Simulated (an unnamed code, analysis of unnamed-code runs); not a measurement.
**The substitutional impurity Ca_B in BN (F-43m) at charge −1**

Wanted: the geometry of Ca_B at charge −1 in BN (F-43m), and the states that it brings. We take a cell of 64 host atoms with 1 B taken out and 1 Ca put in.

Main program and level: unnamed code; plane-wave PAW DFT, r2SCAN; relaxation and single points of a defect supercell at fixed charge in a uniform background.

## 1. The structure

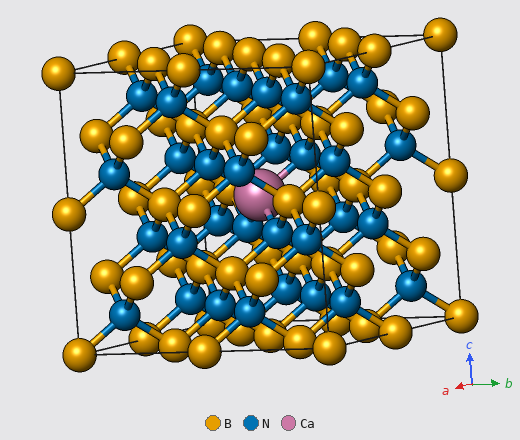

The cell as given, slightly off an axis (boron orange, nitrogen blue, calcium pink). Bonds to atoms that aren't drawn are left out. Some periodic images of atoms are drawn too.

The cell holds 64 atoms: 31 B, 32 N and 1 Ca. Its edges and angles: a = 7.219 Å, b = 7.219 Å, c = 7.219 Å, α = 90.0°, β = 90.0°, γ = 90.0°. It derives from BN (space group F-43m). Nearest the centre at fractional (0.500, 0.500, 0.500): Ca57 at 0.00 Å, N46 at 1.56 Å, N53 at 1.56 Å, N8 at 1.56 Å, N31 at 1.56 Å, B19 at 2.55 Å, B60 at 2.55 Å, B42 at 2.55 Å. The cell carries charge −1.

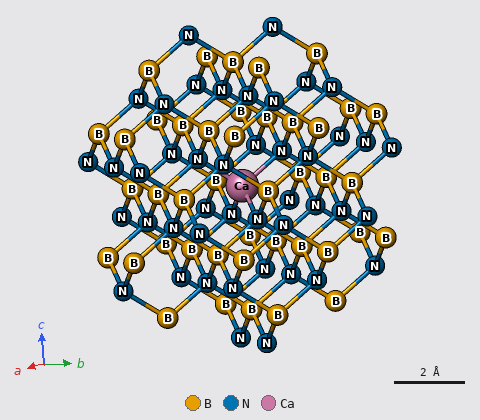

The atoms within 5 Å of the centre.

As a file:

```xyz
64
Lattice="7.2195 0.0000 0.0000 0.0000 0.0000 -7.2195 0.0000 7.2195 0.0000" Properties=species:S:1:pos:R:3 pbc="T T T"
B     0.0000    0.0000    0.0000
B     0.0000    1.8049   -1.8049
B     1.8049    1.8049    0.0000
B     1.8049    0.0000   -1.8049
N     0.9024    2.7073   -0.9024
N     0.9024    0.9024   -2.7073
N     2.7073    0.9024   -0.9024
N     2.7073    2.7073   -2.7073
B     0.0000    3.6097    0.0000
B     0.0000    5.4146   -1.8049
B     1.8049    5.4146    0.0000
B     1.8049    3.6097   -1.8049
N     0.9024    6.3170   -0.9024
N     0.9024    4.5122   -2.7073
N     2.7073    4.5122   -0.9024
N     2.7073    6.3170   -2.7073
B     0.0000    0.0000   -3.6097
B     0.0000    1.8049   -5.4146
B     1.8049    1.8049   -3.6097
B     1.8049    0.0000   -5.4146
N     0.9024    2.7073   -4.5122
N     0.9024    0.9024   -6.3170
N     2.7073    0.9024   -4.5122
N     2.7073    2.7073   -6.3170
B     0.0000    3.6097   -3.6097
B     0.0000    5.4146   -5.4146
B     1.8049    5.4146   -3.6097
B     1.8049    3.6097   -5.4146
N     0.9024    6.3170   -4.5122
N     0.9024    4.5122   -6.3170
N     2.7073    4.5122   -4.5122
N     2.7073    6.3170   -6.3170
B     3.6097    0.0000    0.0000
B     3.6097    1.8049   -1.8049
B     5.4146    1.8049    0.0000
B     5.4146    0.0000   -1.8049
N     4.5122    2.7073   -0.9024
N     4.5122    0.9024   -2.7073
N     6.3170    0.9024   -0.9024
N     6.3170    2.7073   -2.7073
B     3.6097    3.6097    0.0000
B     3.6097    5.4146   -1.8049
B     5.4146    5.4146    0.0000
B     5.4146    3.6097   -1.8049
N     4.5122    6.3170   -0.9024
N     4.5122    4.5122   -2.7073
N     6.3170    4.5122   -0.9024
N     6.3170    6.3170   -2.7073
B     3.6097    0.0000   -3.6097
B     3.6097    1.8049   -5.4146
B     5.4146    1.8049   -3.6097
B     5.4146    0.0000   -5.4146
N     4.5122    2.7073   -4.5122
N     4.5122    0.9024   -6.3170
N     6.3170    0.9024   -4.5122
N     6.3170    2.7073   -6.3170
Ca    3.6097    3.6097   -3.6097
B     3.6097    5.4146   -5.4146
B     5.4146    5.4146   -3.6097
B     5.4146    3.6097   -5.4146
N     4.5122    6.3170   -4.5122
N     4.5122    4.5122   -6.3170
N     6.3170    4.5122   -4.5122
N     6.3170    6.3170   -6.3170
```

Known beforehand: the electronic dielectric constant, 4.61, and the static one, 6.79, computed on the host (DFPT, PBEsol, on the LDA cell), and a cell off the functional's own equilibrium shifts the ionic part.

The cell's shortest repeat is 7.2 Å.

## 2. Geometry, r2SCAN

Each atom starts 0.05 Å or so off its site in a random direction: a symmetric start keeps its symmetry, and would miss off-centre moves and Jahn–Teller distortions. Forces are taken at the zone centre alone. The cell holds 1 electron more than the neutral one, with a uniform background that keeps it neutral on the whole.

The input, qm1.relax_smeared/input.yaml:

```yaml
crystal:
  lattice:
    - [7.21946078, 0.0, 0.0]
    - [0.0, 0.0, -7.21946078]
    - [0.0, 7.21946078, 0.0]
  atoms:
    - { symbol: B, position: [0.0, 0.0, 0.0] }
    - { symbol: B, position: [0.0, 0.25, 0.25] }
    - { symbol: B, position: [0.25, 0.0, 0.25] }
    - { symbol: B, position: [0.25, 0.25, 0.0] }
    - { symbol: "N", position: [0.125, 0.125, 0.375] }
    - { symbol: "N", position: [0.125, 0.375, 0.125] }
    - { symbol: "N", position: [0.375, 0.125, 0.125] }
    - { symbol: "N", position: [0.375, 0.375, 0.375] }
    - { symbol: B, position: [0.0, 0.0, 0.5] }
    - { symbol: B, position: [0.0, 0.25, 0.75] }
    - { symbol: B, position: [0.25, 0.0, 0.75] }
    - { symbol: B, position: [0.25, 0.25, 0.5] }
    - { symbol: "N", position: [0.125, 0.125, 0.875] }
    - { symbol: "N", position: [0.125, 0.375, 0.625] }
    - { symbol: "N", position: [0.375, 0.125, 0.625] }
    - { symbol: "N", position: [0.375, 0.375, 0.875] }
    - { symbol: B, position: [0.0, 0.5, 0.0] }
    - { symbol: B, position: [0.0, 0.75, 0.25] }
    - { symbol: B, position: [0.25, 0.5, 0.25] }
    - { symbol: B, position: [0.25, 0.75, 0.0] }
    - { symbol: "N", position: [0.125, 0.625, 0.375] }
    - { symbol: "N", position: [0.125, 0.875, 0.125] }
    - { symbol: "N", position: [0.375, 0.625, 0.125] }
    - { symbol: "N", position: [0.375, 0.875, 0.375] }
    - { symbol: B, position: [0.0, 0.5, 0.5] }
    - { symbol: B, position: [0.0, 0.75, 0.75] }
    - { symbol: B, position: [0.25, 0.5, 0.75] }
    - { symbol: B, position: [0.25, 0.75, 0.5] }
    - { symbol: "N", position: [0.125, 0.625, 0.875] }
    - { symbol: "N", position: [0.125, 0.875, 0.625] }
    - { symbol: "N", position: [0.375, 0.625, 0.625] }
    - { symbol: "N", position: [0.375, 0.875, 0.875] }
    - { symbol: B, position: [0.5, 0.0, 0.0] }
    - { symbol: B, position: [0.5, 0.25, 0.25] }
    - { symbol: B, position: [0.75, 0.0, 0.25] }
    - { symbol: B, position: [0.75, 0.25, 0.0] }
    - { symbol: "N", position: [0.625, 0.125, 0.375] }
    - { symbol: "N", position: [0.625, 0.375, 0.125] }
    - { symbol: "N", position: [0.875, 0.125, 0.125] }
    - { symbol: "N", position: [0.875, 0.375, 0.375] }
    - { symbol: B, position: [0.5, 0.0, 0.5] }
    - { symbol: B, position: [0.5, 0.25, 0.75] }
    - { symbol: B, position: [0.75, 0.0, 0.75] }
    - { symbol: B, position: [0.75, 0.25, 0.5] }
    - { symbol: "N", position: [0.625, 0.125, 0.875] }
    - { symbol: "N", position: [0.625, 0.375, 0.625] }
    - { symbol: "N", position: [0.875, 0.125, 0.625] }
    - { symbol: "N", position: [0.875, 0.375, 0.875] }
    - { symbol: B, position: [0.5, 0.5, 0.0] }
    - { symbol: B, position: [0.5, 0.75, 0.25] }
    - { symbol: B, position: [0.75, 0.5, 0.25] }
    - { symbol: B, position: [0.75, 0.75, 0.0] }
    - { symbol: "N", position: [0.625, 0.625, 0.375] }
    - { symbol: "N", position: [0.625, 0.875, 0.125] }
    - { symbol: "N", position: [0.875, 0.625, 0.125] }
    - { symbol: "N", position: [0.875, 0.875, 0.375] }
    - { symbol: Ca, position: [0.5, 0.5, 0.5] }
    - { symbol: B, position: [0.5, 0.75, 0.75] }
    - { symbol: B, position: [0.75, 0.5, 0.75] }
    - { symbol: B, position: [0.75, 0.75, 0.5] }
    - { symbol: "N", position: [0.625, 0.625, 0.875] }
    - { symbol: "N", position: [0.625, 0.875, 0.625] }
    - { symbol: "N", position: [0.875, 0.625, 0.625] }
    - { symbol: "N", position: [0.875, 0.875, 0.875] }
  host:
    repeats: [2, 2, 2]
    atoms:
      - { symbol: B, position: [0.0, 0.0, 0.0] }
      - { symbol: B, position: [0.0, 0.5, 0.5] }
      # ... 6 more atoms of the perfect host
total_charge: -1
basis:
  ecutwfc: 500
  xc_grid: 2
hamiltonian:
  xc: r2scan
kpoints:
  mp_grid: { grid: [1, 1, 1] }
scf:
  occupations: { method: fermi_dirac, width: 0.01 }
  max_iter: 100
output:
  forces: true
  charged_corrections:
    epsilon: 4.61
    static_epsilon: 6.79
    defect_position: [0.5, 0.5, 0.5]
relax:
  f_tol: 0.01
  max_steps: 80
  random_displacement: { amplitude: 0.05, seed: 5458 }
checkpoint:
  write: "../qm1.relax_smeared.run"
  compress: false
  write_wavefunctions: true
  write_every: 100000
```

Run with:

```console
dft run input.yaml --threads 4 --pin off --max-ram 8478MiB --backend cpu --events-out ev --progress --plain --runs-dir out
```

Numbers of over 12 decimals in the logs are rounded to 6 here.

What it wrote:

```text
[... repeated set-up lines and file paths are left out, and long positions are rounded to six places ...]
Engine: dft, aarch64-unknown-linux-gnu
Pseudopotentials: kind: paw
Pseudopotential: B, paw, valence charge 3, recommended cutoff 500 eV (meta_gga), B.paw
Pseudopotential: N, paw, valence charge 5, recommended cutoff 500 eV (meta_gga), N.paw
Pseudopotential: Ca, paw, valence charge 10, recommended cutoff 500 eV (meta_gga), Ca.paw
Functional definition: r2SCAN
  parameter k0 = 0.174
  parameter k1 = 0.065
  parameter a1 = 4.9479
  exchange = r2scan_x(k0 = k0, k1 = k1, a1 = a1)
  correlation = r2scan_c
Crystal: 64 atoms, lattice volume = 376.283 Å³
Basis set: ecut = 500 eV, 9627 PW (Γ), exchange–correlation on 108×108×108 points (8 copies of the dense FFT grid, shifted against one another)
Bands: 196, of which v1, the nominal top of the filled ones, is band 132 counted from 1 (131 counted from 0)
Symmetry: 1 space group operations
k-points: 1
Non-local potential: B, projectors of the file, l = 0: 2, l = 1: 2, l = 2: 1
Non-local potential: N, projectors of the file, l = 0: 2, l = 1: 2, l = 2: 1
Non-local potential: Ca, projectors of the file, l = 0: 3, l = 1: 2, l = 2: 2
PAW form: soft (Blöchl's): semilocal exchange-correlation on the pseudo side does not see the compensation charge
PAW frozen core: B, regenerated for the run's functional (the file was generated under x = pbe(κ = 0.804, μ = 0.219515), c = pbe(β = 0.066725))
PAW frozen core: N, regenerated for the run's functional (the file was generated under x = pbe(κ = 0.804, μ = 0.219515), c = pbe(β = 0.066725))
PAW frozen core: Ca, regenerated for the run's functional (the file was generated under x = pbe(κ = 0.804, μ = 0.219515), c = pbe(β = 0.066725))
PAW one-centre angular grid: B, 302 points (default); XC on 160 Gauss nodes
PAW one-centre angular grid: N, 302 points (default); XC on 160 Gauss nodes
PAW one-centre angular grid: Ca, 302 points (default); XC on 160 Gauss nodes
Initial density: superposition of atomic densities (neutral atoms scaled as one to the charged cell's electrons: chi_scale 0, normalization atom), corrected by the library's trained network
Initial wavefunctions: pseudopotential atomic-orbital guess
Functional: x = r2scan, c = r2scan; τ floored in thin density (d = 2e-4 eV/Å³)
SCF iter   1: F=—  HF=-19024.247327 eV  |F-HF|=—  |Δ(HF+E_count)|=         —  Δρ=1.82e-2  dr2=1.88e0  dr2_τ=1.15e1  ethr=1.77e-3  ⟨swp⟩=7.0  Hψ=796  notcnv=0  defer=53
preconditioner: auto → Resta (q_TF=auto, 2.572 Å⁻¹)  ε∞=3.7  [insulator: Δε(μ)=2.601 eV  Ē_g=18.878 eV  σ=0.010 eV  W_gap=1.00  n_scr=92 (ndim 8)  ℏωp=31.0 eV  f_vac=0.000  D(μ)=0.00/eV (n_scr^D=0)  ε∞_Penn≈3.7]
SCF iter   2: F=—  HF=-19027.192421 eV  |F-HF|=—  |Δ(HF+E_count)|=    2.95e0  Δρ=1.04e-2  dr2=2.58e-1  dr2_τ=4.79e-2  ethr=7.10e-4  ⟨swp⟩=3.0  Hψ=376  notcnv=0  defer=55
SCF iter   3: F=—  HF=-19027.169845 eV  |F-HF|=—  |Δ(HF+E_count)|=   2.26e-2  Δρ=4.78e-3  dr2=4.75e-2  dr2_τ=3.87e-3  ethr=9.79e-5  ⟨swp⟩=2.0  Hψ=248  notcnv=0  defer=55
SCF iter   4: F=—  HF=-19027.171204 eV  |F-HF|=—  |Δ(HF+E_count)|=   1.36e-3  Δρ=7.86e-4  dr2=1.60e-3  dr2_τ=4.47e-4  ethr=1.80e-5  ⟨swp⟩=3.0  Hψ=255  notcnv=0  defer=55
SCF iter   5: F=—  HF=-19027.172548 eV  |F-HF|=—  |Δ(HF+E_count)|=   1.34e-3  Δρ=2.10e-4  dr2=9.15e-5  dr2_τ=1.79e-5  ethr=6.07e-7  ⟨swp⟩=2.0  Hψ=328  notcnv=0  defer=55
SCF iter   6: F=—  HF=-19027.172584 eV  |F-HF|=—  |Δ(HF+E_count)|=   3.61e-5  Δρ=5.79e-5  dr2=9.99e-6  dr2_τ=1.98e-6  ethr=3.47e-8  ⟨swp⟩=2.0  Hψ=272  notcnv=0  defer=55
SCF iter   7: F=-19027.172585 eV  HF=-19027.172585 eV  |F-HF|=3.25e-7  |Δ(HF+E_count)|=   1.11e-6  Δρ=1.53e-5  dr2=7.32e-7  dr2_τ=1.50e-7  ethr=9.47e-10  ⟨swp⟩=5.0  Hψ=594  notcnv=0
SCF 1 converged in 7 iterations: F = -19027.172585 eV  dr2 = 7.32e-7
  greatest PAW one-centre occupation: 0.996 electrons in one spin orbital (limit 2), on the Ca atom at site 56 (counted from 0), in its partial waves of l = 0
relax step   1: F+E_penalty+E_count = -19027.17258497 eV  Δ(F+E_penalty+E_count) = +0.000e0 eV  max|allowed force component| = 1.788e1 eV/Å  Δτ_max = 0.0000 Å  (7 SCF iters, dr2 threshold 2.50e-6 eV, accepted)
[... the SCF cycles and remarks between the steps are left out from here to the last step ...]
relax step   2: F+E_penalty+E_count = -19041.86288480 eV  Δ(F+E_penalty+E_count) = -1.469e1 eV  max|allowed force component| = 8.664e0 eV/Å  Δτ_max = 0.1956 Å  (6 SCF iters, dr2 threshold 1.00e-4 eV, accepted)
relax step   3: F+E_penalty+E_count = -19047.07768302 eV  Δ(F+E_penalty+E_count) = -5.215e0 eV  max|allowed force component| = 1.514e0 eV/Å  Δτ_max = 0.2000 Å  (6 SCF iters, dr2 threshold 1.00e-4 eV, accepted)
relax step   4: F+E_penalty+E_count = -19047.30488233 eV  Δ(F+E_penalty+E_count) = -2.272e-1 eV  max|allowed force component| = 6.980e-2 eV/Å  Δτ_max = 0.0504 Å  (5 SCF iters, dr2 threshold 1.00e-4 eV, accepted)
relax step   5: F+E_penalty+E_count = -19047.30615212 eV  Δ(F+E_penalty+E_count) = -1.270e-3 eV  max|allowed force component| = 2.779e-3 eV/Å  Δτ_max = 0.0043 Å  (4 SCF iters, dr2 threshold 3.04e-7 eV, accepted)
iter 1 solved again at ethr=7.82e-11 eV; its pass at ethr=3.10e-3 eV (dr2=2.07e-7 eV) is discarded
SCF iter   1: F=—  HF=-19047.306152 eV  |F-HF|=—  |Δ(HF+E_count)|=         —  Δρ=1.00e-5  dr2=2.06e-7  dr2_τ=4.14e-8  ethr=7.82e-11  ⟨swp⟩=1.0  Hψ=546  notcnv=0  defer=59
SCF iter   2: F=-19047.306152 eV  HF=-19047.306152 eV  |F-HF|=2.44e-8  |Δ(HF+E_count)|=   3.82e-8  Δρ=5.45e-6  dr2=6.14e-8  dr2_τ=6.23e-9  ethr=3.79e-11  ⟨swp⟩=2.0  Hψ=599  notcnv=0
SCF 6 converged in 2 iterations: F = -19047.306152 eV  dr2 = 6.14e-8
relax step   6: F+E_penalty+E_count = -19047.30615215 eV  Δ(F+E_penalty+E_count) = -2.985e-8 eV  max|allowed force component| = 2.770e-3 eV/Å  Δτ_max = 0.0000 Å  (2 SCF iters, accepted)
NSCF: frozen V_eff on 1 k-points
the band table was solved once a step of the walk had ended and its energy, with any forces and stress, was formed, with the checks that follow a solve (1006 applications of the Hamiltonian). They found nothing against the state; [...]
iter 1 solved again at ethr=2.33e-11 eV; its pass at ethr=3.10e-3 eV (dr2=6.14e-8 eV) is discarded
SCF iter   1: F=—  HF=-19047.306152 eV  |F-HF|=—  |Δ(HF+E_count)|=         —  Δρ=5.45e-6  dr2=6.14e-8  dr2_τ=6.23e-9  ethr=2.33e-11  ⟨swp⟩=1.0  Hψ=546  notcnv=0
SCF iter   2: F=-19047.306152 eV  HF=-19047.306152 eV  |F-HF|=9.71e-9  |Δ(HF+E_count)|=   1.89e-8  Δρ=3.29e-6  dr2=2.33e-8  dr2_τ=1.94e-9  ethr=2.32e-11  ⟨swp⟩=3.0  Hψ=464  notcnv=0
SCF 7 converged in 2 iterations: F = -19047.306152 eV  dr2 = 2.33e-8
NSCF: frozen V_eff on 1 k-points
the band table was solved once a step of the walk had ended and its energy, with any forces and stress, was formed, with the checks that follow a solve (730 applications of the Hamiltonian). They found nothing against the state; [...]
SCF converged after 2 iterations
Free energy (F): -19047.306152 eV
Harris-Foulkes:  -19047.306152 eV  (|F-HF|=9.71e-9)
Internal energy: -19047.306152 eV  (E = F + TS)
E sigma→0 (E₀):  -19047.306152 eV
Fermi energy:    14.325081 eV
--- Per-component energies (eV) ---
  E_band       = 757.581751
  E_kinetic    = 6287.477482
  E_local      = -6077.793917  (includes V_loc(G=0)·N_el)
  E_nonlocal   = 1855.062303
  E_hartree    = 1775.812990
  E_xc         = -3088.956008
  E_vxc        = -4283.789465  (∫ρ·V_xc dr)
  E_paw        = -7496.780020  (= ΣΔE_a)
  E_vpaw       = -810.574963  (= ΣTr[D̂ρ^β])
  E_aug_tail   = 0.000570  (compensation charges beyond the density's cutoff)
  E_vtau       = 235.573589  (kinetic-family band-sum trace: ∫τ·v_τ [+ j·A + Jᵃ·Aᵃ] dr)
  E_ewald      = -12300.391117
  E_core_change = -1.738436  (= ΣΔE_core)
  E_smearing   = -0.000000  (= −TS)
  E_closure    = -0.000000  (closes the sum)
  E_deformation_potential = -21.663897  (in the stress; not in F)
  Σ components = -19047.306152   (vs F -19047.306152, Δ=0.00e0)
--- Forces (eV/Å), atoms counted from 1 ---
  atom   1  B      0.00020119     0.00001558    -0.00013746
  atom   2  B      0.00058069    -0.00056962     0.00053317
  [... 5 atoms left out ...]
  atom   8  N      0.00020476     0.00143565    -0.00011171
  [... 3 atoms left out ...]
  atom  12  B     -0.00049343     0.00211799     0.00064133
  [... 6 atoms left out ...]
  atom  19  B     -0.00033573    -0.00074112    -0.00230912
  [... 7 atoms left out ...]
  atom  27  B     -0.00042068     0.00055596     0.00194969
  [... 3 atoms left out ...]
  atom  31  N     -0.00050444    -0.00047535     0.00100373
  [... 10 atoms left out ...]
  atom  42  B     -0.00214024     0.00051076     0.00051850
  [... 3 atoms left out ...]
  atom  46  N     -0.00064456    -0.00026784     0.00015945
  [... 6 atoms left out ...]
  atom  53  N      0.00042262     0.00013593     0.00018748
  [... 3 atoms left out ...]
  atom  57  Ca     0.00111552    -0.00007363    -0.00167491
  [... 2 atoms left out ...]
  atom  60  B      0.00024918     0.00211033    -0.00026437
  [... 4 atoms left out ...]
  max |Σ_I F_I| component: 3.30e-3 eV/Å
--- Charged-cell corrections in eV (Makov–Payne, q = -1.000 e, ε = 6.790) ---
  F (periodic)     = -19047.306152  (uncorrected; the corrections below are reported, never added to it)
  E_corr1          = +0.416727  (monopole, q²α_M/2εL)
  F Makov-Payne    = -19046.889425  (F + E_corr1; no measured alignment; for a localised charge, not one spread in a band: unchecked)
  no potential alignment in this run, which stands beside a crystal: run the host's input off dft write-host-input, and read the two finished runs by dft place-levels (neither reads a slab, a wire or a sheet, whose cell leaves a vacuum)
--- Band table (eV) ---
  k-point 0: bands = ["-26.1169", "-9.9195", "-8.5560", "-8.5557", [... 188 left out ...] "24.5743", "24.5745", "24.5746", "25.0822"]
--- Relaxed structure (6 steps of the walk, 6 accepted, 0 SCFs on fresh bases) ---
  F+E_penalty+E_count = -19047.30615215 eV   max|allowed force component| = 2.770e-3 eV/Å
  atoms:
    - { symbol: B, position: [0.001107, 0.000367, 0.000952] }
    - { symbol: B, position: [-0.000625, 0.249732, 0.250313] }
    [... 5 atoms left out ...]
    - { symbol: N, position: [0.345573, 0.344835, 0.345405] }
    [... 3 atoms left out ...]
    - { symbol: B, position: [0.245867, 0.245128, 0.494035] }
    [... 6 atoms left out ...]
    - { symbol: B, position: [0.245864, 0.493459, 0.245706] }
    [... 7 atoms left out ...]
    - { symbol: B, position: [0.245873, 0.507279, 0.756186] }
    [... 3 atoms left out ...]
    - { symbol: N, position: [0.345593, 0.655892, 0.656467] }
    [... 10 atoms left out ...]
    - { symbol: B, position: [0.508018, 0.245134, 0.756187] }
    [... 3 atoms left out ...]
    - { symbol: N, position: [0.656630, 0.344853, 0.656468] }
    [... 6 atoms left out ...]
    - { symbol: N, position: [0.656610, 0.655875, 0.345447] }
    [... 3 atoms left out ...]
    - { symbol: Ca, position: [0.501076, 0.500334, 0.500948] }
    [... 2 atoms left out ...]
    - { symbol: B, position: [0.756338, 0.755599, 0.494049] }
    [... 4 atoms left out ...]
```

The job ended after 40 s (4 threads of Arm Neoverse V2, shared host; peak memory 0.68 GiB; 1.7 min of CPU time).

[end of part 1 of 2]

[Logs are printed without paths, hosts, clocks, repeated set-up lines and the standing remarks that a program may print on its own settings, such as how far it seeks lower states.]

[Hosts, paths, dates, database ids (printed as entryN), source tags and the programs' standing remarks are cut or masked in the printed files.]

[A defect's name tells the site on which it was built; relaxed atoms can leave that site.]

[For some hosts the program warned that the k-mesh of the response run may be too coarse for force constants and the static dielectric constant; such warnings are not shown here.]
